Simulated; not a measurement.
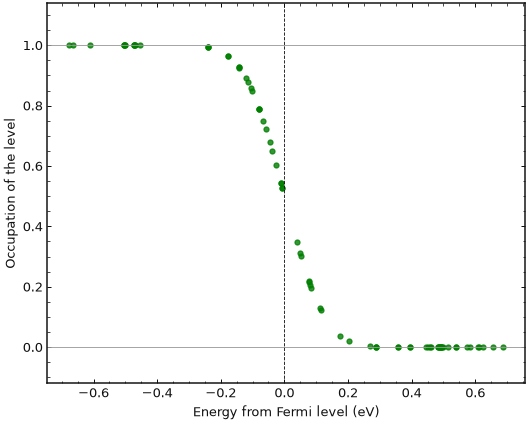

Occupations of the one-electron levels of the k mesh against their energy, from a run on PrPd₃, space group Pm-3m (No. 221), 4 atoms in the cell, with the program.

Name the smearing function and its width.

Gaussian smearing with a width of 0.14 eV. The occupations stay between 0 and 1 and die off fast, as an error function; the slope at the Fermi level is 1/(√π × width).

Timing: the run behind this (4 atoms in its input) took 20 s on one thread of Intel Xeon 6975P-C (Granite Rapids), with a peak memory of 0.45 GiB. The host was shared, so the time is rough. The program was a development build.
